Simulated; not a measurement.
# Sb_Zn in ZnS (F-43m), charge +1, part 2 of 2

Wanted: the geometry of Sb_Zn at charge +1 in ZnS (F-43m), and the states that it brings. We take a cell of 54 host atoms with 1 Zn taken out and 1 Sb put in.

Plane-wave PAW DFT, r2SCAN; relaxation and single points of a defect supercell at fixed charge in a uniform background.

So far: Set-up; Geometry, r2SCAN.

### Step 2. Geometry, r2SCAN (continued)

Level of this step: plane-wave PAW DFT, r2SCAN; relaxation of all atoms of a defect supercell at fixed charge in a uniform background; PAW set soft_1.

Step by step:

| step | energy less that of the first step (eV) | largest force component (eV/Å) |
| --- | --- | --- |
| 1 | 0.0000 | 3.3009 |
| 2 | -2.3520 | 1.1776 |
| 3 | -2.9065 | 0.2049 |
| 4 | -2.9368 | 0.1407 |
| 5 | -2.9760 | 0.0852 |
| 6 | -2.9927 | 0.1457 |
| 7 | -3.0071 | 0.0493 |
| 8 | -3.0037 | 0.0701 |
| 9 | -3.0087 | 0.0126 |

Relaxation step 8 was tried and not accepted.

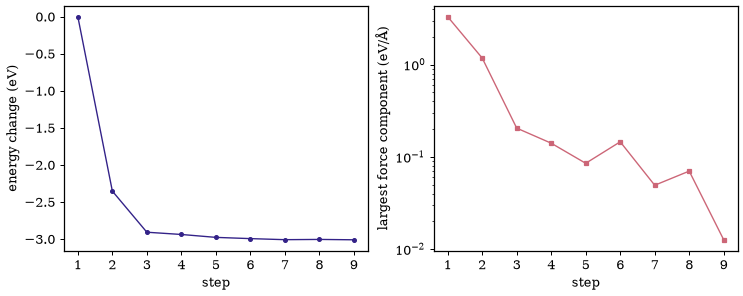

Energy and largest force along the relaxation.

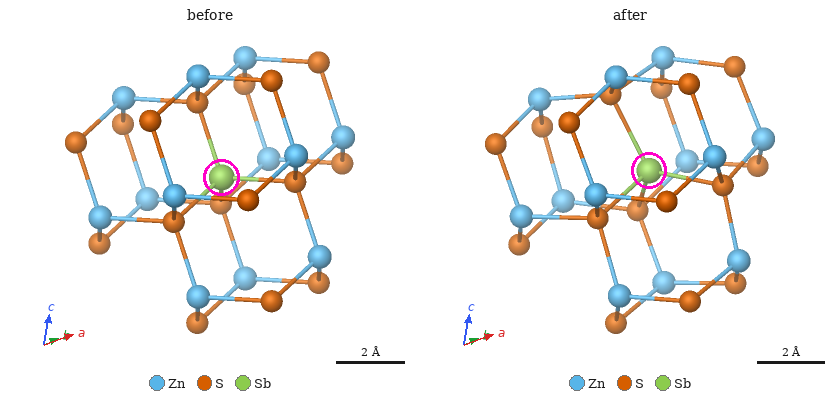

Before and after: the atoms that start within 5 Å of the centre. Sb47, which moves most, is ringed if it is among them.

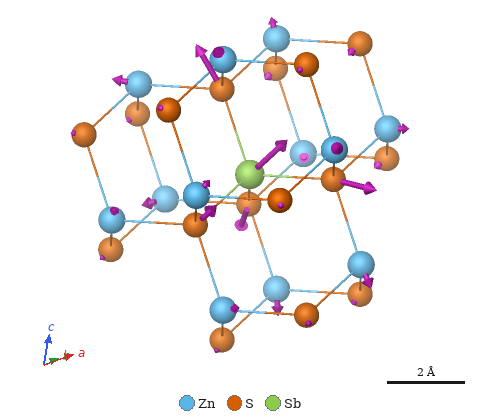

Displacements in the relaxation from the typed sites near the centre, exaggerated, the mean shift taken out; the longest in the cell stands for 0.42 Å.

The atoms that moved most (Å, from the sites as typed, ahead of the random displacement, the mean shift of all atoms taken out):

| atom | dx | dy | dz | length |
| --- | --- | --- | --- | --- |
| Sb47 | 0.245 | 0.243 | 0.245 | 0.423 |
| S28 | 0.167 | -0.281 | 0.166 | 0.367 |
| S40 | -0.279 | 0.167 | 0.164 | 0.364 |
| S24 | 0.165 | 0.165 | -0.279 | 0.364 |
| S22 | 0.124 | 0.123 | 0.124 | 0.214 |
| Zn5 | -0.110 | 0.065 | -0.057 | 0.140 |
| Zn35 | 0.065 | -0.111 | -0.056 | 0.140 |
| Zn25 | 0.065 | -0.056 | -0.110 | 0.140 |

The largest force component ends at 0.0126 eV/Å, within the tolerance of 0.02 eV/Å. The energy fell by 3.01 eV, counted from the randomly displaced start.

Neighbours of Sb47 at the end:

| atom | distance (Å) |
| --- | --- |
| S22 | 2.543 |
| S40 | 2.593 |
| S24 | 2.593 |
| S28 | 2.594 |
| Zn53 | 3.560 |
| Zn11 | 3.562 |
| Zn43 | 3.562 |
| Zn9 | 3.962 |
| Zn51 | 3.963 |
| Zn35 | 3.964 |
| Zn25 | 3.965 |
| Zn37 | 3.966 |
| Zn5 | 3.966 |

### Step 3. Single point on the relaxed structure

The relaxed structure is kept and the sampling changed to a 2×2×2 shifted mesh. This run also reports how far each state near the gap is spread.

The sampling is now a 2×2×2 shifted mesh.

Input file qp1.point/input.yaml:

```yaml
crystal:
  checkpoint: "../qp1.relax.run"
  host: checkpoint
total_charge: 1
basis:
  ecutwfc: 500
  xc_grid: 2
hamiltonian:
  xc: r2scan
  pseudopotentials: { kind: paw, paw: { folder: soft_1 } }
kpoints:
  mp_grid: { grid: [2, 2, 2], shift: [0.5, 0.5, 0.5] }
scf:
  occupations: { method: fermi_dirac, width: 0.01 }
  max_iter: 80
output:
  forces: true
  eigenvalues: true
  charged_corrections:
    epsilon: 6.09
    static_epsilon: 9.21
    defect_position: [0.666667, 0.333333, 0.666667]
  eigenstates: { localisation: true }
  populations: true
  band_densities: [{ bands: [v1, v1] }, { bands: [c1, c1] }]
  write_density: true
  write_potential: true
  volumetric_format: npy
  elf: true
checkpoint:
  read: "../qp1.relax.run"
  write: "../qp1.point.run"
  compress: false
  write_wavefunctions: false
  write_every: 100000
```

On the command line:

```bash
dft run input.yaml --threads 4 --pin off --max-ram 15073MiB --backend cpu --events-out ev --progress --plain --runs-dir out
```

Numbers of over 12 decimals in the logs are rounded to 6 here.

The program printed:

```text
[...]
crystal.checkpoint: the structure is that of <dir>, a `relax` run, at its step 9: its result, under r2scan at a charge of 1 e; 54 atoms read, 0 with a starting moment; crystal.structure_sha256 for this input is
[...]
Crystal: 54 atoms, lattice volume = 1057.178 Å³
Basis set: ecut = 500 eV, 26813 PW (Γ), exchange–correlation on 180×180×180 points (8 copies of the dense FFT grid, shifted against one another)
Bands: 298, of which v1, the nominal top of the filled ones, is band 244 counted from 1 (243 counted from 0)
Symmetry: 1 space group operations
[...]
k-points: 4 of 8 (time reversal used)
[...]
Stability of the state it starts from, as read at its close in the unpolarized treatment: not read negative (Ritz values of 1 − χ₀K, real part plus size of imaginary part, from 1.0 to 1.0, by its mixing steps under no symmetry)
[...]
SCF iter   8: F=-117480.409735 eV  HF=-117480.409735 eV  |F-HF|=4.24e-8  |Δ(HF+E_count)|=   3.43e-8  Δρ=3.32e-6  dr2=6.88e-8  dr2_τ=1.42e-9  ethr=2.05e-11  ⟨swp⟩=21.0  Hψ=12428  notcnv=0
SCF 1 converged in 8 iterations: F = -117480.409735 eV  dr2 = 6.88e-8
[...]
SCF converged after 8 iterations
Free energy (F): -117480.409735 eV
[...]
Internal energy: -117480.409735 eV  (E = F + TS)
E sigma→0 (E₀):  -117480.409735 eV
Fermi energy:    7.434193 eV
[...]
--- Forces (eV/Å), atoms counted from 1 ---
  atom   1  Zn     0.03028677     0.01554038     0.03148768
  atom   2  S     -0.00097002    -0.06551520    -0.00506565
  [... 8 atoms left out ...]
  atom  11  Zn     0.01010339     0.01451971     0.01614291
  [... 10 atoms left out ...]
  atom  22  S     -0.13283259    -0.13264827    -0.13199163
  [... 1 atom left out ...]
  atom  24  S      0.05124146     0.04928595    -0.06078887
  [... 3 atoms left out ...]
  atom  28  S      0.05015643    -0.05967021     0.05156437
  atom  29  Zn     0.00625783     0.04986595     0.05084130
  [... 10 atoms left out ...]
  atom  40  S     -0.06214304     0.04971458     0.05364790
  atom  41  Zn     0.05014490     0.00617442     0.04927415
  [... 3 atoms left out ...]
  atom  45  Zn     0.05065028     0.05059463     0.00699997
  [... 1 atom left out ...]
  atom  47  Sb    -0.00216032    -0.00112443    -0.00747586
  [... 5 atoms left out ...]
  atom  53  Zn     0.01712738     0.01176375     0.01670627
  [... 1 atom left out ...]
  max |Σ_I F_I| component: 3.27e-4 eV/Å
--- Charged-cell corrections in eV (Makov–Payne, q = +1.000 e, ε = 6.090 of the electrons, 9.210 with the ions) ---
[...]
E_corr1          = +0.335193  (monopole, q²α_M/2εL)
  F Makov-Payne    = n/a  (the rows are of the electrons' constant alone; dft place-levels tells what screens the charge)
[...]
--- Band table (eV) ---
[...]
[... further k-points left out ...]
--- Löwdin populations: 54 sites ---
  site symbol       q [e]
     0     Zn     10.6711
     1      S      7.1174
  [... 8 atoms left out ...]
    10     Zn     10.6741
  [... 10 atoms left out ...]
    21      S      6.8204
  [... 1 atom left out ...]
    23      S      6.9070
  [... 3 atoms left out ...]
    27      S      6.9076
    28     Zn     10.6737
  [... 10 atoms left out ...]
    39      S      6.9071
    40     Zn     10.6737
  [... 3 atoms left out ...]
    44     Zn     10.6738
  [... 1 atom left out ...]
    46     Sb     14.2188
  [... 5 atoms left out ...]
    52     Zn     10.6741
  [... 1 atom left out ...]
  spilling = 0.010264 (of n_electrons = 488.000000)
--- Band densities, each state counted as filled ---
  window                                       electrons  max residual (eV)  cut levels
  bands: [v1, v1]                               2.000000             2.5e-9           0
  bands: [c1, c1]                               2.000000             2.6e-4           0
```

Wall time 3.3 min (4 threads of Arm Neoverse V1, shared host); peak memory 7.2 GiB.

Under r2SCAN at a 2×2×2 shifted mesh the largest force component on this structure is 0.13 eV/Å, so it isn't at rest in these settings.

States next to the filling edge at the first k-point, on the run's own zero (eigenstates.tsv). The participation number counts the atoms that a state is spread over, of 54; bands count from 0.

| spin | band | energy (eV) | occupation | participation | largest share on | share |
| --- | --- | --- | --- | --- | --- | --- |
| both | 238 | 5.199 | 2.00 | 39.7 | S14 | 0.04 |
| both | 239 | 5.278 | 2.00 | 41.8 | S12 | 0.03 |
| both | 240 | 5.278 | 2.00 | 41.8 | S44 | 0.03 |
| both | 241 | 5.705 | 2.00 | 40.0 | S18 | 0.04 |
| both | 242 | 5.706 | 2.00 | 40.0 | S8 | 0.04 |
| both | 243 | 6.052 | 2.00 | 6.6 | S28 | 0.19 |
| both | 244 | 8.350 | 0.00 | 5.4 | Sb47 | 0.38 |
| both | 245 | 8.854 | 0.00 | 5.6 | Sb47 | 0.37 |
| both | 246 | 8.859 | 0.00 | 5.6 | Sb47 | 0.37 |
| both | 247 | 9.041 | 0.00 | 51.0 | S22 | 0.03 |
| both | 248 | 9.705 | 0.00 | 44.9 | Zn29 | 0.03 |

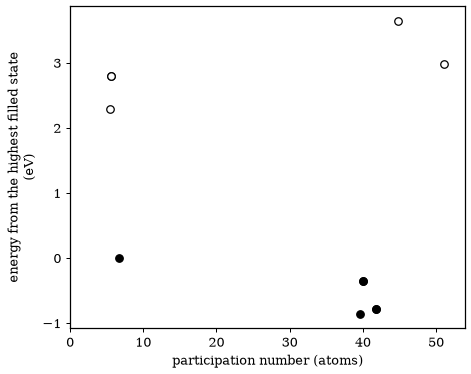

States next to the filling edge at the first k-point: energy against spread. Filled marks are occupied, open marks empty.

Under r2SCAN at the first k-point of a 2×2×2 shifted mesh, the highest filled state is spread over 7 of 54 atoms, and the lowest empty one, 2.30 eV above it, is spread over 5 of 54 atoms.

Valence electrons by atom (Löwdin), nearest atoms first, with the excess over far atoms of the same element, which can also hold differences between inequivalent host sites (the log counts sites from 0):

| atom | distance from the centre (Å) | electrons | excess |
| --- | --- | --- | --- |
| Sb47 | 0.42 | 14.219 | - |
| S22 | 2.12 | 6.820 | -0.301 |
| S40 | 2.68 | 6.907 | -0.215 |
| S28 | 2.69 | 6.908 | -0.214 |
| S24 | 2.69 | 6.907 | -0.215 |
| Zn45 | 3.77 | 10.674 | 0.003 |
| Zn41 | 3.78 | 10.674 | 0.003 |
| Zn29 | 3.78 | 10.674 | 0.003 |

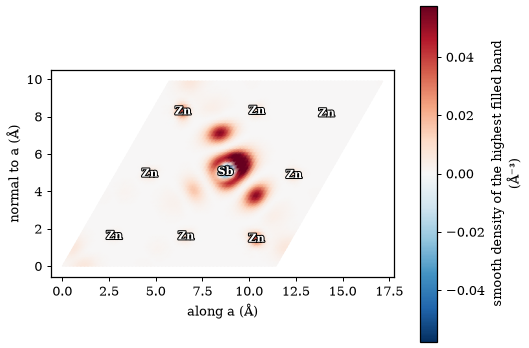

Smooth density of the highest filled band in the ac plane at fractional y = 0.333, through the centre, with atoms of Zn and Sb within 0.45 Å of it.

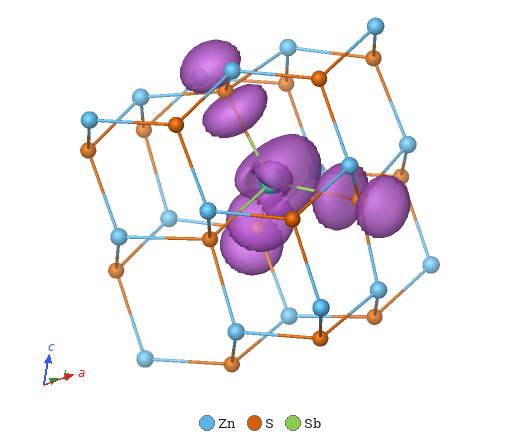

Surfaces of smooth density of the highest filled band = ±0.036 Å⁻³, which hold about 50 % of the integral of its size. The two colours are the two signs. Atoms within 5.5 Å of the centre are drawn.

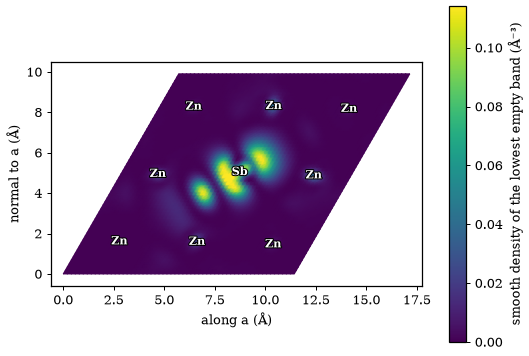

Smooth density of the lowest empty band in the ac plane at fractional y = 0.333, through the centre, with atoms of Zn and Sb within 0.45 Å of it.

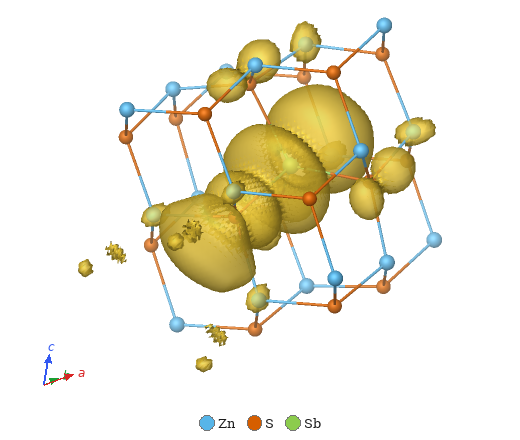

Surface of smooth density of the lowest empty band = 0.0081 Å⁻³, which holds about 70 % of the integral of its size. Atoms within 5.5 Å of the centre are drawn.

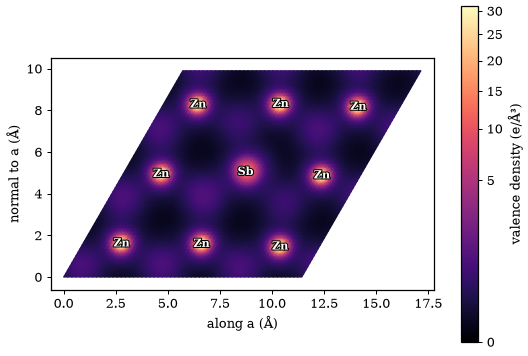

Valence density in the ac plane at fractional y = 0.333, through the centre, with atoms of Zn and Sb within 0.45 Å of it. It is the smooth field of the valence electrons, not physical close to the nuclei. The colour scale is stretched toward low values.

### Step 4. What came out

```
charge                                                                 : +1
total moment                                                           : none, the run has no spin polarisation
energy gained in the first finished relaxation of this state as set up : 3.01 eV, from the randomly displaced start
largest displacement from the ideal sites                              : 0.42 Å
neighbours of Sb47                                                     : S 2.54, S 2.59, S 2.59, S 2.59, Zn 3.56, Zn 3.56, Zn 3.56 Å
correction by place-levels, image charge and alignment (r2SCAN)        : 0.40 eV
move of Sb47 off its site                                              : 0.42 Å
highest filled state at the first k-point                              : spread over 7 of 54 atoms
lowest empty state at the first k-point                                : 2.30 eV above it, spread over 5 of 54 atoms
```

At charge +1 the cell relaxes by 3.01 eV from its start (a figure that depends in part on that start) in its first finished relaxation; after the last one (r2SCAN) atoms stand up to 0.42 Å from the ideal sites; at the first k-point the highest filled state is spread over 7 of 54 atoms and the lowest empty one lies 2.30 eV above it. place-levels (r2SCAN) holds charge +1 at 0 μB, and puts (+2/+1) at 0.26 eV and (+1/0) at 1.84 eV above the valence top, with a gap of 2.70 eV. The energy fell by 3.009 eV from the randomly displaced start; against the sites as typed, Sb47 ends farthest off, by 0.42 Å, once the mean shift is taken out. Against a neutral run at the same places, place-levels reads the difference in charge as narrow (0.43 Å where it is widest against the cell, wide from 1.62 Å); the carrier so read can be that of either run. Keep in mind: r2SCAN makes the gap too small and tends to spread out bound carriers; spin–orbit coupling, which can matter with heavy atoms, is left out; force components of up to 0.13 eV/Å remain in a run at the final settings.

[Logs are printed without paths, hosts, clocks, repeated set-up lines and the standing remarks that a program may print on its own settings, such as how far it seeks lower states.]

[Hosts, paths, dates, database ids (printed as entryN), source tags and the programs' standing remarks are cut or masked in the printed files.]

[A defect's name tells the site on which it was built; relaxed atoms can leave that site.]

[For some hosts the program warned that the k-mesh of the response run may be too coarse for force constants and the static dielectric constant; such warnings are not shown here.]
